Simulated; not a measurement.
# Magnetic state of CrPdO2 from several starts

A self-consistent run ends on one state, which hangs on the start. Several orders of CrPdO2 are therefore started and their energies compared.

Method: PBEsol; plane-wave spin-polarised DFT, collinear, default PAW files, self-consistent single point.

The experiments to compare with:

“Magnetic structure of the conductive triangular-lattice antiferromagnet PdCrO2” (2014, arxiv:1403.2804) reports for PdCrO2, delafossite, by single-crystal neutron diffraction, magnetic refinement (NaCl-flux-grown single crystal, zero field, 2 K): moment (ordered moment per Cr, 120-degree structure models (3) and (4)) 2.2 μB [model-dependent refined moment; no uncertainty given; coplanar and non-coplanar models …].

## 1. The starting structure

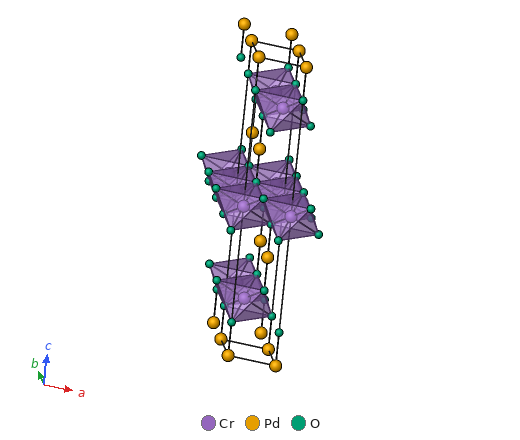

Start, viewed slightly off an axis; chromium purple, palladium orange, oxygen teal. 1×2×1 cells are drawn. This picture shows the conventional cell, with its axes. Some periodic images of atoms are drawn too.

## 2. Order 1, typed as ferro +

The first start has every moment pointing the same way.

The input, input.yaml:

```yaml
crystal:
  lattice:
    - [1.4720562901, 0.8498920953, 6.0193976397]
    - [-1.4720562901, 0.8498920953, 6.0193976397]
    - [0.0, -1.6997841907, 6.0193976397]
  atoms:
    - { symbol: Cr, position: [0.5, 0.5, 0.5], spin: 3.0 }
    - { symbol: Pd, position: [0.0, 0.0, 0.0] }
    - { symbol: O, position: [0.88867409, 0.88867409, 0.88867409] }
    - { symbol: O, position: [0.11132591, 0.11132591, 0.11132591] }
magnetization:
  spin_polarized: true
kpoints:
  mp_grid: { grid: [10, 10, 10] }
hamiltonian:
  xc: pbesol
scf:
  occupations: { method: fermi_dirac, width: 0.1 }
  lower_state_search: "off"
checkpoint:
  write: ground.run
  compress: false
  write_wavefunctions: false
  write_every: 100000
output:
  write_density: true
  write_potential: true
  elf: true
  volumetric_format: npy
```

The run is started by

```console
$ dft run input.yaml --threads 2 --pin off --max-ram 5120MiB --backend cpu --events-out ev --progress --plain --runs-dir out
```

Numbers of over 12 decimals in the logs are rounded to 6 here.

What it wrote:

```text
basis.fft_grid_basis auto: the FFT boxes are laid along the combinations [[1, -1, 0], [0, 1, 0], [0, -1, 1]] of the cell's own vectors, 2.944, 6.255 and 2.944 Å long. The dense box has 20×45×20 points. Along the cell's own vectors, as sized, it would have 45×45×45, 5.06 times as many. Of the 12 symmetry operations that the crystal satisfies within crystal.symmetry.tolerance (time reversal apart; of a slab, those that [...]
Engine: dft, aarch64-unknown-linux-gnu
Pseudopotentials: kind: paw
Pseudopotential: Cr, paw, valence charge 14, recommended cutoff 420 eV (normal), Cr.paw
Pseudopotential: Pd, paw, valence charge 18, recommended cutoff 420 eV (normal), Pd.paw
Pseudopotential: O, paw, valence charge 6, recommended cutoff 420 eV (normal), O.paw
Functional definition: PBEsol
  exchange = pbesol_x
  correlation = pbesol_c
Crystal: 4 atoms, lattice volume = 45.185 Å³
Basis set: ecut = 420 eV, 885 PW (Γ), FFT grids on a1−a2, a2, −a2+a3
Bands: 29, of which v1, the nominal top of the filled ones, is band 22 counted from 1 (21 counted from 0)
Symmetry: 12 space group operations
Space group: R-3m (ITA 166), of the structure as read, at distance tolerance 3.6e-5 Å
Magnetic group: BNS 166.97 (UNI 1327), of the structure as read, at distance tolerance 3.6e-5 Å
k-points: 116 of 1000
Non-local potential: Cr, projectors of the file, l = 0: 3, l = 1: 2, l = 2: 3, l = 3: 1
Non-local potential: Pd, projectors of the file, l = 0: 2, l = 1: 2, l = 2: 2, l = 3: 1
Non-local potential: O, projectors of the file, l = 0: 2, l = 1: 2, l = 2: 1
PAW form: soft (Blöchl's): semilocal exchange-correlation on the pseudo side does not see the compensation charge
PAW frozen core: Cr, regenerated for the run's functional, and the local potential with it (the file was generated under x = pbe(κ = 0.804, μ = 0.219515), c = pbe(β = 0.066725))
PAW frozen core: Pd, regenerated for the run's functional, and the local potential with it (the file was generated under x = pbe(κ = 0.804, μ = 0.219515), c = pbe(β = 0.066725))
PAW frozen core: O, regenerated for the run's functional, and the local potential with it (the file was generated under x = pbe(κ = 0.804, μ = 0.219515), c = pbe(β = 0.066725))
PAW one-centre angular grid: Cr, 590 points (default); XC on 64 Gauss nodes
PAW one-centre angular grid: Pd, 590 points (default); XC on 64 Gauss nodes
PAW one-centre angular grid: O, 110 points (default); XC on 64 Gauss nodes
Initial density: superposition of atomic densities (chi_scale 0.1, normalization cell, long waves kept (reshape's long-wave potential 0.23 eV rms))
Starting moments: Σ|m| = 3 μB on 1 of 4 sites
Initial wavefunctions: pseudopotential atomic-orbital guess
Functional: x = pbesol(κ = 0.804, μ = 0.123457), c = pbesol(β = 0.046)
SCF iter   1: F=—  HF=-11378.673836 eV  |F-HF|=—  |Δ(HF+E_count)|=         —  Δρ=7.71e-2 (↑7.71e-2 ↓6.39e-2)  dr2=1.23e1  dr2_m=1.88e-1  M=2.649 μB ∫|m|=2.814 μB  β_m=0.30  ethr=3.10e-3  ⟨swp⟩=5.3  Hψ=23651  notcnv=0
preconditioner: auto → Kerker (q_TF=auto, 2.716 Å⁻¹)  [metal: Δε(μ)=0.010 eV  Ē_g=10.215 eV  σ=0.100 eV  W_gap=0.02  n_scr=16 (ndim 8)  ℏωp=29.2 eV  f_vac=0.000  D(μ)=2.04/eV (n_scr^D=22)]
spin=Collinear: Kerker preconditioning applied to the charge; magnetization (m = ρ↑ − ρ↓) channel mixes plain (no charge-response kernel on spin).
SCF iter   2: F=—  HF=-11377.920940 eV  |F-HF|=—  |Δ(HF+E_count)|=   7.53e-1  Δρ=3.79e-2 (↑3.66e-2 ↓3.79e-2)  dr2=1.26e0  dr2_m=9.06e-2  M=2.659 μB ∫|m|=2.784 μB  β_m=0.30  ethr=3.10e-3  ⟨swp⟩=2.0  Hψ=11621  notcnv=0  defer=48
SCF iter   3: F=—  HF=-11377.870548 eV  |F-HF|=—  |Δ(HF+E_count)|=   5.04e-2  Δρ=2.83e-2 (↑2.83e-2 ↓2.66e-2)  dr2=5.27e-1  dr2_m=1.09e-1  M=2.793 μB ∫|m|=2.929 μB  β_m=0.30  ethr=2.86e-3  ⟨swp⟩=2.0  Hψ=10280  notcnv=0  defer=99
SCF iter   4: F=—  HF=-11377.848247 eV  |F-HF|=—  |Δ(HF+E_count)|=   2.23e-2  Δρ=1.38e-2 (↑1.22e-2 ↓1.38e-2)  dr2=7.40e-2  dr2_m=3.94e-2  M=2.709 μB ∫|m|=2.869 μB  β_m=0.30  ethr=1.20e-3  ⟨swp⟩=2.3  Hψ=10062  notcnv=0  defer=99
Mixer restart at iter 4: flushing history
spin-set hold released at iteration 4 (the charge has settled, or the pull on large starting moments outlasts its swing): the magnetisation degrees of freedom join the quasi-Newton model from the next iteration; the mixer history was flushed
SCF iter   5: F=—  HF=-11377.866697 eV  |F-HF|=—  |Δ(HF+E_count)|=   1.85e-2  Δρ=1.08e-2 (↑1.08e-2 ↓9.93e-3)  dr2=3.25e-2  dr2_m=3.13e-2  M=2.753 μB ∫|m|=2.905 μB  β_m=0.65  ethr=1.68e-4  ⟨swp⟩=1.0  Hψ=8584  notcnv=0  defer=99
SCF iter   6: F=—  HF=-11377.889889 eV  |F-HF|=—  |Δ(HF+E_count)|=   2.32e-2  Δρ=5.15e-3 (↑3.95e-3 ↓5.15e-3)  dr2=2.60e-2  dr2_m=2.48e-3  M=2.736 μB ∫|m|=2.887 μB  β_m=0.76  ethr=7.39e-5  ⟨swp⟩=2.0  Hψ=11061  notcnv=0  defer=99
SCF iter   7: F=—  HF=-11377.894332 eV  |F-HF|=—  |Δ(HF+E_count)|=   4.44e-3  Δρ=4.03e-3 (↑4.03e-3 ↓2.34e-3)  dr2=1.81e-2  dr2_m=7.02e-4  M=2.778 μB ∫|m|=2.924 μB  β_m=0.59  ethr=5.91e-5  ⟨swp⟩=2.4  Hψ=11608  notcnv=0  defer=99
SCF iter   8: F=—  HF=-11377.892287 eV  |F-HF|=—  |Δ(HF+E_count)|=   2.04e-3  Δρ=1.09e-3 (↑1.09e-3 ↓6.52e-4)  dr2=1.76e-3  dr2_m=6.79e-5  M=2.770 μB ∫|m|=2.915 μB  β_m=0.79  ethr=4.11e-5  ⟨swp⟩=1.5  Hψ=8040  notcnv=0  defer=100
SCF iter   9: F=—  HF=-11377.892184 eV  |F-HF|=—  |Δ(HF+E_count)|=   1.04e-4  Δρ=1.40e-4 (↑1.40e-4 ↓1.13e-4)  dr2=4.99e-5  dr2_m=4.78e-7  M=2.766 μB ∫|m|=2.911 μB  β_m=0.84  ethr=4.00e-6  ⟨swp⟩=1.0  Hψ=6673  notcnv=0  defer=100
SCF iter  10: F=—  HF=-11377.892175 eV  |F-HF|=—  |Δ(HF+E_count)|=   8.11e-6  Δρ=1.31e-4 (↑1.31e-4 ↓5.83e-5)  dr2=2.03e-5  dr2_m=9.62e-7  M=2.765 μB ∫|m|=2.909 μB  β_m=0.92  ethr=1.13e-7  ⟨swp⟩=2.0  Hψ=8117  notcnv=0  defer=101
SCF iter  11: F=—  HF=-11377.892174 eV  |F-HF|=—  |Δ(HF+E_count)|=   1.10e-6  Δρ=3.66e-5 (↑3.66e-5 ↓1.38e-5)  dr2=1.30e-6  dr2_m=9.77e-8  M=2.766 μB ∫|m|=2.909 μB  β_m=0.80  ethr=4.62e-8  ⟨swp⟩=1.0  Hψ=6631  notcnv=0  defer=101
iter 12 met the thresholds in force, and the SCF goes on: an eigenvalue changes by 0.64 meV, over its tolerance of 0.50 meV (output.eigenvalues, Limitations)
SCF iter  12: F=-11377.892174 eV  HF=-11377.892174 eV  |F-HF|=1.15e-8  |Δ(HF+E_count)|=   7.52e-8  Δρ=4.99e-6 (↑4.99e-6 ↓4.27e-6)  dr2=5.22e-8  dr2_m=4.91e-10  M=2.766 μB ∫|m|=2.910 μB  β_m=0.87  ethr=2.27e-10  ⟨swp⟩=3.4  Hψ=16933  notcnv=0
SCF iter  13: F=-11377.892174 eV  HF=-11377.892174 eV  |F-HF|=6.17e-10  |Δ(HF+E_count)|=   4.94e-9  Δρ=1.45e-6 (↑1.45e-6 ↓1.16e-6)  dr2=3.50e-9  dr2_m=1.03e-10  M=2.766 μB ∫|m|=2.910 μB  ethr=1.19e-10  ⟨swp⟩=1.0  Hψ=17225  notcnv=0
SCF 1 converged in 13 iterations: F = -11377.892174 eV  dr2 = 3.50e-9
  greatest PAW one-centre occupation: 1.000 electrons in one spin orbital (limit 2), on the Cr atom at site 0 (counted from 0), in its partial waves of l = 0
SCF converged after 13 iterations
an eigenvalue changed by more than its tolerance at an iteration that met the thresholds in force, so the SCF went on 1 time: the last check found none over its tolerance
Magnetization: 2.7658 μB (23.3829 up, 20.6171 down)
Absolute magnetization: 2.9116 μB (∫|ρ↑−ρ↓|, with the PAW one-centre terms)
Spin contamination: 0.1287 ħ² per cell (⟨S²⟩ above its minimum at these occupations)
Per-site moments (μB) at R_I (Å): [(2.273856, 0.813365), (-0.024581, 0.829267), (-0.000233489, 0.813365), (-0.000233489, 0.813365)]
Free energy (F): -11377.892174 eV
Harris-Foulkes:  -11377.892174 eV  (|F-HF|=6.17e-10)
Internal energy: -11377.834848 eV  (E = F + TS)
E sigma→0 (E₀):  -11377.863511 eV
Entropy (-TS):   -0.057326 eV (-14.332 meV/atom)
Fermi energy:    13.624486 eV
--- Per-component energies (eV) ---
  E_band       = -433.366058
  E_kinetic    = 1201.322860
  E_local      = -4198.735879  (includes V_loc(G=0)·N_el)
  E_nonlocal   = 399.428364
  E_hartree    = 1687.964728
  E_xc         = -448.948981
  E_vxc        = -571.745673  (∫ρ·V_xc dr)
  E_paw        = -5157.575874  (= ΣΔE_a)
  E_vpaw       = -639.570183  (= ΣTr[D̂ρ^β])
  E_aug_tail   = 0.005608  (compensation charges beyond the density's cutoff)
  E_ewald      = -4861.828773
  E_core_change = 0.533099  (= ΣΔE_core)
  E_smearing   = -0.057326  (= −TS)
  E_closure    = -0.000000  (closes the sum)
  Σ components = -11377.892174   (vs F -11377.892174, Δ=0.00e0)
--- Band table (eV; the first three rows and the last of 232) ---
  k-point 0 ↑: bands = [... 18 lower, 11.3704, 12.0354, 12.0354, 12.4756, 12.4756, 12.8777, 16.3542, 16.5362, ... 3 higher]
  k-point 1 ↑: bands = [... 18 lower, 11.5374, 11.9406, 12.0521, 12.5601, 12.7039, 12.9161, 16.2526, 16.4688, ... 3 higher]
  k-point 2 ↑: bands = [... 18 lower, 11.7100, 11.9506, 12.0779, 12.6683, 13.0671, 13.0925, 15.8461, 16.3231, ... 3 higher]
  k-point 115 ↓: bands = [... 18 lower, 11.3570, 12.9128, 12.9128, 15.1170, 15.1170, 16.0497, 17.6014, 17.6312, ... 3 higher]
```

It took 11 s on 2 threads of Arm Neoverse V2, shared host; peak memory 0.47 GiB.

In the SCF lines HF is the Harris–Foulkes energy and dr2 the Hartree energy of the density residual, in eV; the loop may stop once dr2 is under the threshold and the program's other checks hold. Hψ counts applications of the Hamiltonian.

Site moment by atom:

```csv
atom,site moment (μB)
Cr1,2.27
Pd2,-0.02
O3,0.00
O4,0.00
```

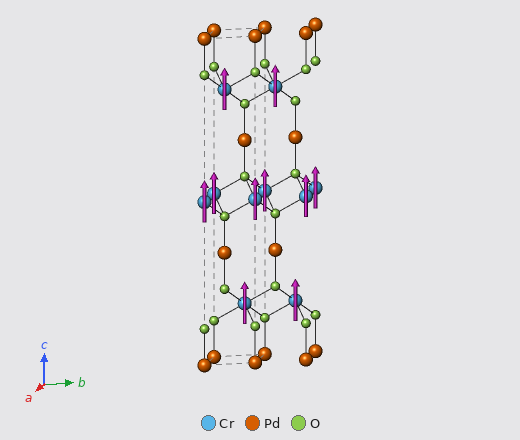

Site moment as arrows, the longest 2.27 μB. Up and down stand for the sign. Arrows give size and sign along the axis of quantisation, drawn up and down the page. 1×2×1 conventional cells are drawn. Some periodic images of atoms are drawn too.

The run ends ferromagnetic, with moments up to 2.27 μB.

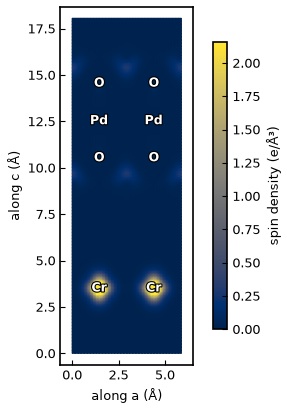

Spin density in the ac plane of the conventional cell at fractional y = 0.000, with atoms of Cr and Pd and O within 0.2 Å of it. The map starts off the cell's origin, so that atoms lie inside it.

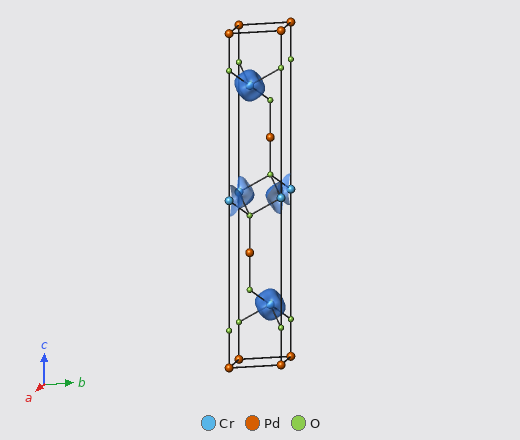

Surface of spin density = 0.35 e/Å³, which holds about 70 % of the integral of its size.

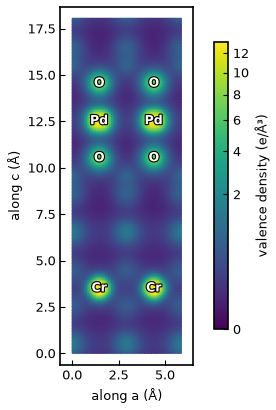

Valence density in the ac plane of the conventional cell at fractional y = 0.000, with atoms of Cr and Pd and O within 0.2 Å of it. It is the smooth field of the valence electrons, not physical close to the nuclei. The map starts off the cell's origin, so that atoms lie inside it. The colour scale is stretched toward low values.

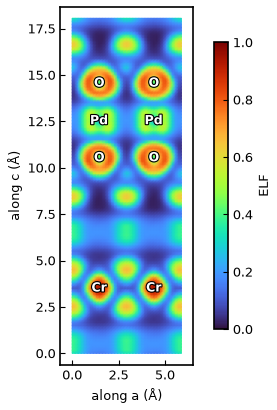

ELF in the ac plane of the conventional cell at fractional y = 0.000, with atoms of Cr and Pd and O within 0.2 Å of it. It is the smooth field of the valence electrons, not physical close to the nuclei. The map starts off the cell's origin, so that atoms lie inside it.

## 3. Start 2: antiferro q=(1/2,1/2,1/2) +−

Wavevectors q are in fractions of the reciprocal vectors of the first cell as typed.

Opposed moments come next; the k mesh has the same density, so that energies compare.

This order needs a doubled cell of 8 atoms.

input.yaml, the sections that differ from step 2:

```yaml
crystal:
  lattice:
    - [2.9441125802, 1.6997841906, 12.0387952794]
    - [0.0, 1.6997841906, 12.0387952794]
    - [1.4720562901, -0.8498920954, 12.0387952794]
  atoms:
    - { symbol: Cr, position: [0.75, 0.5, 0.5], spin: 3.0 }
    - { symbol: Cr, position: [0.25, 0.5, 0.5], spin: -3.0 }
    - { symbol: Pd, position: [0.0, 0.0, 0.0] }
    - { symbol: Pd, position: [0.5, 0.0, 0.0] }
    - { symbol: O, position: [0.555662955, 0.88867409, 0.88867409] }
    - { symbol: O, position: [0.055662955, 0.88867409, 0.88867409] }
    - { symbol: O, position: [0.944337045, 0.11132591, 0.11132591] }
    - { symbol: O, position: [0.444337045, 0.11132591, 0.11132591] }
kpoints:
  mp_grid: { grid: [5, 10, 10] }
# magnetization, hamiltonian, scf, checkpoint: as in step 2
# output: removed
```

What it wrote:

```text
[...]
Crystal: 8 atoms, lattice volume = 90.370 Å³
Basis set: ecut = 420 eV, 1757 PW (Γ), FFT grids on a1−a3, a2−a3, a3
Bands: 57, of which v1, the nominal top of the filled ones, is band 44 counted from 1 (43 counted from 0)
Symmetry: 12 space group operations
[...]
k-points: 58 of 500
[...]
Starting moments: Σ|m| = 6 μB on 2 of 8 sites
Starting magnetic order: antiferromagnet; a translation exchanges its spin sublattices: spin-degenerate at every k-point
[...]
SCF iter   1: F=—  HF=-22757.356737 eV  |F-HF|=—  |Δ(HF+E_count)|=         —  Δρ=7.08e-2 (↑7.08e-2 ↓7.08e-2)  dr2=2.45e1  dr2_m=3.81e-1  M=0.000 μB ∫|m|=5.587 μB  β_m=0.30  ethr=3.10e-3  ⟨swp⟩=5.6  Hψ=11035  notcnv=0  defer=20
[...]
SCF iter  13: F=-22755.803267 eV  HF=-22755.803267 eV  |F-HF|=4.50e-8  |Δ(HF+E_count)|=   2.02e-9  Δρ=3.19e-6 (↑3.19e-6 ↓3.19e-6)  dr2=4.91e-8  dr2_m=1.97e-9  M=0.000 μB ∫|m|=5.734 μB  ethr=1.14e-10  ⟨swp⟩=2.0  Hψ=6105  notcnv=0
SCF 1 converged in 13 iterations: F = -22755.803267 eV  dr2 = 4.91e-8
[...]
SCF converged after 13 iterations
Magnetization: 0.0000 μB (44.0000 up, 44.0000 down)
Absolute magnetization: 5.7384 μB (∫|ρ↑−ρ↓|, with the PAW one-centre terms)
[...]
Per-site moments (μB) at R_I (Å): [(2.263913, 0.813365), (-2.263913, 0.813365), (-1.581635263810663e-16, 0.829267), (1.6148725795490753e-16, 0.829267), (0.010656, 0.813365), (-0.010656, 0.813365), (0.010656, 0.813365), (-0.010656, 0.813365)]
Free energy (F): -22755.803267 eV
[...]
Internal energy: -22755.705979 eV  (E = F + TS)
E sigma→0 (E₀):  -22755.754623 eV
Entropy (-TS):   -0.097288 eV (-12.161 meV/atom)
Fermi energy:    13.617891 eV
[...]
```

Wall time 7.8 s (2 threads); peak memory 0.61 GiB; 15 s of CPU time.

Site moment by atom:

```csv
atom,site moment (μB)
Cr1,2.26
Cr2,-2.26
Pd3,0.00
Pd4,0.00
O5,0.01
O6,-0.01
O7,0.01
O8,-0.01
```

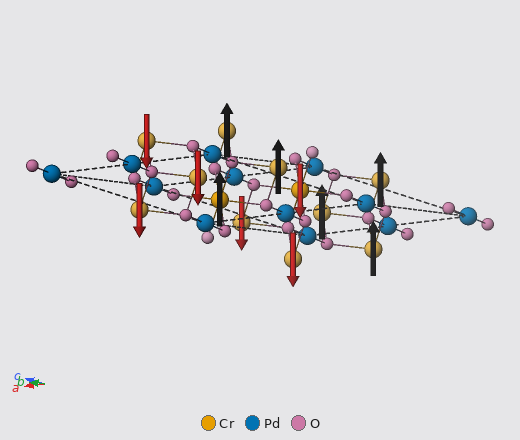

Site moment as arrows, the longest 2.26 μB. Up and down stand for the sign. Arrows give size and sign along the axis of quantisation, drawn up and down the page. The two directions have two colours. Some periodic images of atoms are drawn too.

The run ends antiferromagnetic, with moments up to 2.26 μB, 2.36 meV an atom below the first run in free energy.

## 4. Start 3: antiferro q=(0,1/2,1/2) +−

A self-consistent run from these starting moments shows which magnetic state they lead to.

This order needs a doubled cell of 8 atoms.

This run holds the same structure in another cell (a 12.510 → 6.255 Å, b 12.158 → 12.510 Å, α 13.9 → 13.6°, β 13.6 → 23.8°, γ 13.6 → 27.2°).

input.yaml, the sections that differ from step 3:

```yaml
crystal:
  lattice:
    - [1.4720562901, 0.8498920953, 6.0193976397]
    - [-2.9441125802, 1.6997841906, 12.0387952794]
    - [-1.4720562901, -0.8498920954, 12.0387952794]
  atoms:
    - { symbol: Cr, position: [0.5, 0.0, 0.5], spin: 3.0 }
    - { symbol: Cr, position: [0.5, 0.5, 0.5], spin: -3.0 }
    - { symbol: Pd, position: [0.0, 0.0, 0.0] }
    - { symbol: Pd, position: [0.0, 0.5, 0.0] }
    - { symbol: O, position: [0.88867409, 0.0, 0.88867409] }
    - { symbol: O, position: [0.88867409, 0.5, 0.88867409] }
    - { symbol: O, position: [0.11132591, 0.0, 0.11132591] }
    - { symbol: O, position: [0.11132591, 0.5, 0.11132591] }
kpoints:
  mp_grid: { grid: [10, 5, 10] }
# magnetization, hamiltonian, scf, checkpoint: as in step 3
```

What it wrote:

```text
[...]
Crystal: 8 atoms, lattice volume = 90.370 Å³
Basis set: ecut = 420 eV, 1759 PW (Γ), FFT grids on a1, a2−a3, −2a1+a3
Bands: 57, of which v1, the nominal top of the filled ones, is band 44 counted from 1 (43 counted from 0)
Symmetry: 4 space group operations
[...]
k-points: 156 of 500
[...]
Starting moments: Σ|m| = 6 μB on 2 of 8 sites
[...]
Per-site moments (μB) at R_I (Å): [(2.209150, 0.813365), (-2.209150, 0.813365), (-0.016969, 0.829267), (0.016969, 0.829267), (-0.00172114, 0.813365), (0.00172114, 0.813365), (-0.00172114, 0.813365), (0.00172114, 0.813365)]
Free energy (F): -22755.863564 eV
[...]
Internal energy: -22755.774974 eV  (E = F + TS)
E sigma→0 (E₀):  -22755.819269 eV
Entropy (-TS):   -0.088590 eV (-11.074 meV/atom)
Fermi energy:    13.632792 eV
[...]
[key lines of the parts left out:]
SCF converged after 13 iterations
Magnetization: 0.0000 μB (44.0000 up, 44.0000 down)
```

The job ended after 22 s (2 threads; peak memory 1 GiB).

(Continued in part 2 of 2.)

[Logs and program files are shortened in this print: banners, set-up blocks, solver, clock and traceback lines can be left out without a mark of their own.]

[Logs are printed without paths, hosts, clocks, repeated set-up lines and the standing remarks that a program may print on its own settings, such as how far it seeks lower states.]

[Hosts, paths, dates, database ids (printed as entryN), source tags and the programs' standing remarks are cut or masked in the printed files.]

[Where a cell is said to come from a database of computed structures, the database is the Materials Project.]
